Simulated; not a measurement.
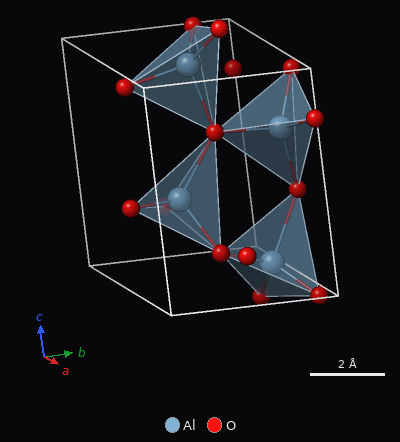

**Figure 1.** The input geometry (polyhedral view of the cell of the calculation, set on other vectors, seen slightly off an axis; polyhedra are completed across the faces of the cell).

# Run report: Al₂O₃, single-point calculation

System: Al₂O₃ (P2₁, 10 atoms in the cell).
Method: DFT PBEsol, scalar-relativistic, plane waves, PAW, PAW set soft_1, no spin polarisation.

The structure derives from a Materials Project entry. Figures and captions count atoms from 1; the log counts them from 0 in places.

Input file:
```yaml
crystal:
  lattice:
    - [5.8149794973, -3.8041292587, 0.0]
    - [4.9854943486, 2.347885594, 0.0]
    - [0.0, 0.0, 4.9408654884]
  atoms:
    - { symbol: Al, position: [0.9926472161, 0.6717424886, 0.9311962135] }
    - { symbol: Al, position: [0.3282575114, 0.0073527839, 0.9311962135] }
    - { symbol: Al, position: [0.6717424886, 0.9926472161, 0.4311962135] }
    - { symbol: Al, position: [0.0073527839, 0.3282575114, 0.4311962135] }
    - { symbol: O, position: [0.7811670664, 0.2188329336, 0.4913481659] }
    - { symbol: O, position: [0.8984411295, 0.6588190404, 0.5869997035] }
    - { symbol: O, position: [0.3411809596, 0.1015588705, 0.5869997035] }
    - { symbol: O, position: [0.6588190404, 0.8984411295, 0.0869997035] }
    - { symbol: O, position: [0.1015588705, 0.3411809596, 0.0869997035] }
    - { symbol: O, position: [0.2188329336, 0.7811670664, 0.9913481659] }
basis:
  ecutwfc: 520.0
kpoints:
  mp_grid: { grid: [6, 6, 6] }
hamiltonian:
  xc: pbesol
  pseudopotentials: { kind: paw, paw: { folder: soft_1 } }
scf:
  occupations: { method: gaussian, width: 0.05 }
output:
  forces: true
  stress: true
  eigenvalues: true
  write_density: true
  write_potential: true
  elf: true
  volumetric_format: npy
```

Launched with:
```bash
dft run input.yaml --threads 4 --pin off --max-ram 8192MiB --backend cpu --events-out ev --progress --plain --runs-dir out
```

What the program printed:
```
Warning: [file] the record states the generating functional pbe (its physics header spells it `PBE`), which answers neither for hamiltonian.xc's functional nor for the pbesol family's — results may be inconsistent (PPs are generated against a specific XC)
Warning: [file] the record states the generating functional pbe (its physics header spells it `PBE`), which answers neither for hamiltonian.xc's functional nor for the pbesol family's — results may be inconsistent (PPs are generated against a specific XC)
Engine: dft, x86_64-unknown-linux-gnu
Pseudopotentials: kind: paw
Pseudopotential: Al, paw, valence charge 3, recommended cutoff 420 eV (normal), [file]
Pseudopotential: O, paw, valence charge 6, recommended cutoff 420 eV (normal), [file]
Functional definition: PBEsol
  exchange = pbesol_x
  correlation = pbesol_c
Crystal: 10 atoms, lattice volume = 161.163 Å³
Basis set: ecut = 520 eV, 4347 PW (Γ), exchange–correlation on 108×90×80 points (8 copies of the dense FFT grid, shifted against one another)
Bands: 34, of which v1, the nominal top of the filled ones, is band 24 counted from 1 (23 counted from 0)
Symmetry: 2 space group operations
Space group: P21 (ITA 4), of the structure as read, at distance tolerance 5.4e-5 Å
k-points: 80 of 216 (time reversal used)
Non-local potential: Al, projectors of the file, l = 0: 2, l = 1: 2, l = 2: 1
Non-local potential: O, projectors of the file, l = 0: 2, l = 1: 2, l = 2: 1
PAW form: soft (Blöchl's): semilocal exchange-correlation on the pseudo side does not see the compensation charge
PAW frozen core: Al, regenerated for the run's functional, and the local potential with it (the file was generated under x = pbe(κ = 0.804, μ = 0.2195149727645171), c = pbe(β = 0.06672455060314922))
PAW frozen core: O, regenerated for the run's functional, and the local potential with it (the file was generated under x = pbe(κ = 0.804, μ = 0.2195149727645171), c = pbe(β = 0.06672455060314922))
PAW one-centre angular grid: Al, 110 points (default); XC on 64 Gauss nodes
PAW one-centre angular grid: O, 110 points (default); XC on 64 Gauss nodes
Initial density: superposition of atomic densities (chi_scale 0.1, normalization cell, long waves kept (reshape's long-wave potential 0.02 eV rms))
Initial wavefunctions: pseudopotential atomic-orbital guess
Functional: x = pbesol(κ = 0.804, μ = 0.12345679012345678), c = pbesol(β = 0.046)
SCF iter   1: F=—  HF=-5477.184655 eV  |F-HF|=—  |Δ(HF+E_count)|=         —  Δρ=9.43e-2  dr2=1.70e1  ethr=3.10e-3  ⟨swp⟩=6.0  Hψ=12489  notcnv=0  defer=18
preconditioner: auto → Resta (q_TF=auto, 2.230 Å⁻¹)  ε∞=3.0  [insulator: Δε(μ)=3.803 eV  Ē_g=14.505 eV  σ=0.050 eV  W_gap=1.00  n_scr=30 (ndim 8)  ℏωp=20.3 eV  f_vac=0.068  D(μ)=0.00/eV (n_scr^D=0)  ε∞_Penn≈3.0]
SCF iter   2: F=—  HF=-5473.120596 eV  |F-HF|=—  |Δ(HF+E_count)|=    4.06e0  Δρ=4.73e-2  dr2=1.60e0  ethr=3.10e-3  ⟨swp⟩=3.7  Hψ=7168  notcnv=0  defer=299
SCF iter   3: F=—  HF=-5472.835859 eV  |F-HF|=—  |Δ(HF+E_count)|=   2.85e-1  Δρ=1.91e-2  dr2=5.06e-1  ethr=3.10e-3  ⟨swp⟩=3.0  Hψ=5460  notcnv=0  defer=303
SCF iter   4: F=—  HF=-5472.836366 eV  |F-HF|=—  |Δ(HF+E_count)|=   5.06e-4  Δρ=1.59e-2  dr2=3.16e-1  ethr=1.05e-3  ⟨swp⟩=2.2  Hψ=4346  notcnv=0  defer=303
SCF iter   5: F=—  HF=-5472.777764 eV  |F-HF|=—  |Δ(HF+E_count)|=   5.86e-2  Δρ=3.26e-3  dr2=1.44e-2  ethr=6.58e-4  ⟨swp⟩=3.0  Hψ=5763  notcnv=0  defer=302
SCF iter   6: F=—  HF=-5472.781043 eV  |F-HF|=—  |Δ(HF+E_count)|=   3.28e-3  Δρ=1.09e-3  dr2=1.64e-3  ethr=3.00e-5  ⟨swp⟩=2.0  Hψ=4567  notcnv=0  defer=302
SCF iter   7: F=—  HF=-5472.781366 eV  |F-HF|=—  |Δ(HF+E_count)|=   3.23e-4  Δρ=2.05e-4  dr2=1.00e-4  ethr=3.41e-6  ⟨swp⟩=2.1  Hψ=3885  notcnv=0  defer=302
SCF iter   8: F=—  HF=-5472.781515 eV  |F-HF|=—  |Δ(HF+E_count)|=   1.49e-4  Δρ=6.00e-5  dr2=1.29e-5  ethr=2.09e-7  ⟨swp⟩=2.0  Hψ=3544  notcnv=0  defer=302
SCF iter   9: F=—  HF=-5472.781480 eV  |F-HF|=—  |Δ(HF+E_count)|=   3.55e-5  Δρ=1.17e-5  dr2=4.84e-7  ethr=2.69e-8  ⟨swp⟩=2.0  Hψ=3938  notcnv=0  defer=302
SCF iter  10: F=-5472.781481 eV  HF=-5472.781481 eV  |F-HF|=5.12e-8  |Δ(HF+E_count)|=   1.09e-6  Δρ=3.05e-6  dr2=2.61e-8  ethr=2.08e-10  ⟨swp⟩=17.3  Hψ=22272  notcnv=0
SCF 1 converged in 10 iterations: F = -5472.781481 eV  dr2 = 2.61e-8
  greatest PAW one-centre occupation: 0.856 electrons in one spin orbital (limit 2), on the O atom at site 8 (counted from 0), in its partial waves of l = 0
```

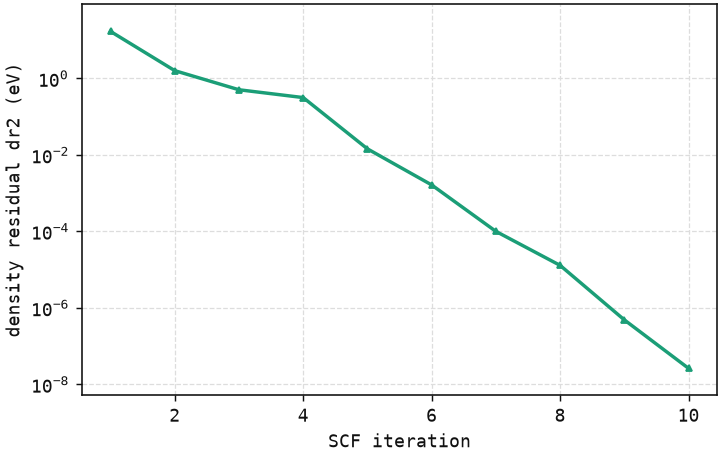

**Figure 2.** Convergence of the self-consistent field: density residual dr2 against the SCF iteration. The residual falls at every step.

```
SCF converged after 10 iterations
Free energy (F): -5472.781481 eV
Harris-Foulkes:  -5472.781481 eV  (|F-HF|=5.12e-8)
Internal energy: -5472.781481 eV  (E = F + TS)
E sigma→0 (E₀):  -5472.781481 eV
Fermi energy:    2.605625 eV
--- Per-component energies (eV) ---
  E_band       = -232.235316
  E_kinetic    = 1091.867680
  E_local      = -3112.692836  (includes V_loc(G=0)·N_el)
  E_nonlocal   = 350.442819
  E_hartree    = 1182.288463
  E_xc         = -568.744319
  E_vxc        = -655.090301  (∫ρ·V_xc dr)
  E_paw        = -2766.744750  (= ΣΔE_a)
  E_vpaw       = -271.339829  (= ΣTr[D̂ρ^β])
  E_aug_tail   = 0.001254  (compensation charges beyond the density's cutoff)
  E_ewald      = -1649.488076
  E_core_change = 0.288284  (= ΣΔE_core)
  E_smearing   = -0.000000  (= −TS)
  E_closure    = 0.000000  (closes the sum)
  Σ components = -5472.781481   (vs F -5472.781481, Δ=0.00e0)
--- Forces (eV/Å), atoms counted from 1 ---
  atom   1  Al     2.73502019     1.28182267    -0.04275736
  atom   2  Al    -0.94597337    -0.94942103     0.24891813
  atom   3  Al     0.94597337     0.94942103     0.24891813
  atom   4  Al    -2.73502019    -1.28182267    -0.04275736
  atom   5  O      1.31043017    -1.04914571    -0.65419051
  atom   6  O      0.29886101     0.41101875     0.74180156
  atom   7  O      0.25586297     0.21290956    -0.29376087
  atom   8  O     -0.25586297    -0.21290956    -0.29376087
  atom   9  O     -0.29886101    -0.41101875     0.74180156
  atom  10  O     -1.31043017     1.04914571    -0.65419051
  max |Σ_I F_I| component: 2.19e-5 eV/Å
--- Stress (GPa, compression-positive) ---
      -28.510959      14.732310      -0.000000
       14.732321     -16.199233       0.000000
       -0.000000       0.000000      -8.006120
  P = ⅓ Tr σ = -17.5721 GPa (-175.721 kbar)
--- Band table (eV; the first three rows and the last of 80) ---
  k-point 0: bands = ["-17.3361", "-16.7413", "-15.3560", "-15.1109", "-13.8009", "-13.7544", "-4.8529", "-4.4143", "-4.3728", "-3.2361", "-2.8356", "-2.3666", "-1.8058", "-1.6100", "-1.3127", "-0.9076", "-0.6335", "-0.4768", "0.0287", "0.2323", "0.9648", "1.1782", "1.4568", "1.5706", "3.6406", "6.6217", "8.5070", "8.5863", "8.9760", "9.1474", "9.2859", "9.6006", "9.8656", "10.1258"]
  k-point 1: bands = ["-17.2922", "-16.7738", "-15.3478", "-15.1408", "-13.7971", "-13.7566", "-4.8675", "-4.6096", "-4.2905", "-3.1332", "-2.7929", "-2.2386", "-1.7810", "-1.6228", "-1.2370", "-1.0666", "-0.6804", "-0.5065", "0.0222", "0.1650", "0.9959", "1.1826", "1.4075", "1.5470", "4.0309", "6.5440", "8.4198", "8.5542", "8.8450", "9.1966", "9.2382", "9.6034", "9.8951", "9.9433"]
  k-point 2: bands = ["-17.1736", "-16.8703", "-15.3222", "-15.2087", "-13.7871", "-13.7635", "-4.9737", "-4.8958", "-3.9237", "-3.1033", "-2.6205", "-2.1594", "-1.8614", "-1.6984", "-1.2991", "-1.0502", "-0.6653", "-0.5787", "0.0247", "0.0808", "1.0704", "1.1891", "1.3616", "1.4807", "4.8599", "6.2623", "8.1544", "8.2463", "8.6806", "8.9642", "9.5661", "9.5771", "9.8874", "9.9805"]
  k-point 79: bands = ["-17.0011", "-17.0011", "-15.2743", "-15.2743", "-13.8200", "-13.8200", "-4.8019", "-4.8019", "-3.5238", "-3.5238", "-2.2786", "-2.2786", "-1.6731", "-1.6731", "-1.3850", "-1.3850", "-0.7573", "-0.7573", "-0.0616", "-0.0616", "0.9916", "0.9916", "1.4726", "1.4726", "6.6454", "6.6454", "7.4277", "7.4277", "8.4300", "8.4300", "9.1943", "9.1943", "10.1945", "10.1945"]
```

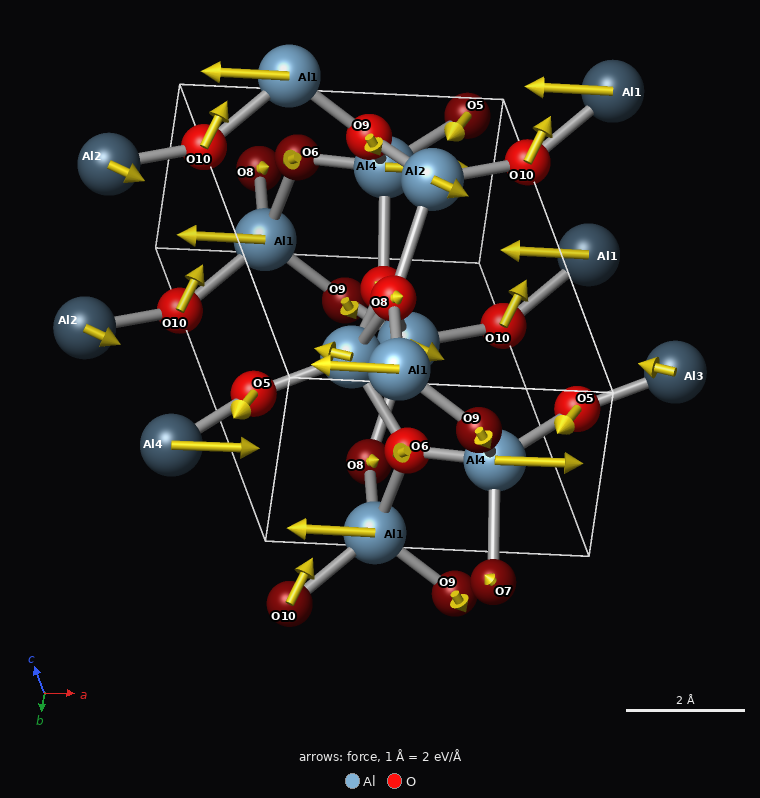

**Figure 3.** Forces on the atoms as yellow arrows (ball-and-stick view of the cell of the calculation, set on other vectors, seen at an oblique angle; neighbours outside the cell are drawn fainter; atoms are numbered from 1 in the order of the input). The largest act on Al1, Al4 (3.02 eV/Å); O5, O10 (1.80 eV/Å); Al2, Al3 (1.36 eV/Å). The geometry is not a stationary point of this energy.

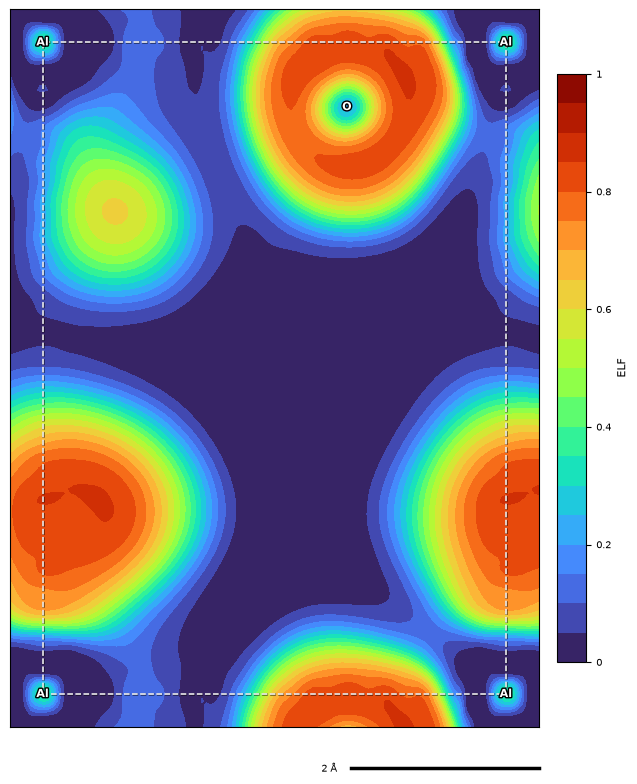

**Figure 4.** Electron localisation function on the (101̄) plane of the conventional cell. Al–O (1.84 Å): the ELF is about 0.85 at the midpoint. In a PAW calculation such maps are meaningful between the atoms, not at the nuclei.

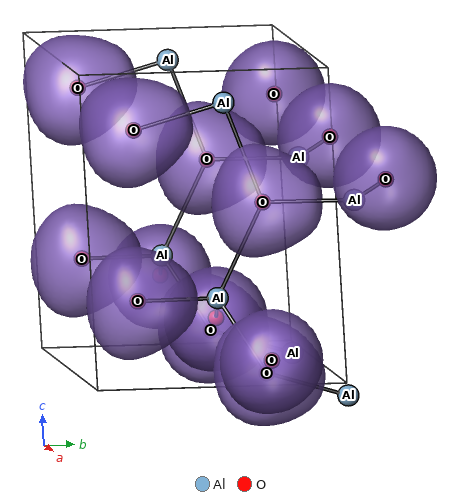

**Figure 5.** Isosurface of the valence pseudo-density at 0.3 e/Å³ (purple), seen slightly off an axis. Sticks mark near contacts. The outline is the cell set on symmetry axes. At this value the density breaks into separate islands; it holds about 80 % of the electrons treated as valence. On the grid the lowest density along these lines, outside the cores, is 0.64 e/Å³ (Al–O, 1.74 Å), 0.59 e/Å³ (Al–O, 1.79 Å), 0.54 e/Å³ (Al–O, 1.84 Å) and 0.43 e/Å³ (Al–O, 1.98 Å).

Key numbers:

| quantity | value |
| --- | --- |
| outcome | converged |
| space group (tolerance 0.01 Å) | P2₁ (4) |
| electrons treated | 48 |
| free energy | −5472.7815 eV |
| Fermi energy | 2.606 eV |
| gap on the k-point mesh | 2.07 eV |
| pressure | −17.57 GPa |
| largest force (length of the vector) | 3.021 eV/Å |
| hardware | 4 threads of AMD EPYC (Zen 5), 32 GiB of memory available, shared host |
| wall time | 5.1 s (CPU time 20 s) |
| peak memory | 0.85 GiB |

Warnings of the run: the PAW datasets were made with another functional.
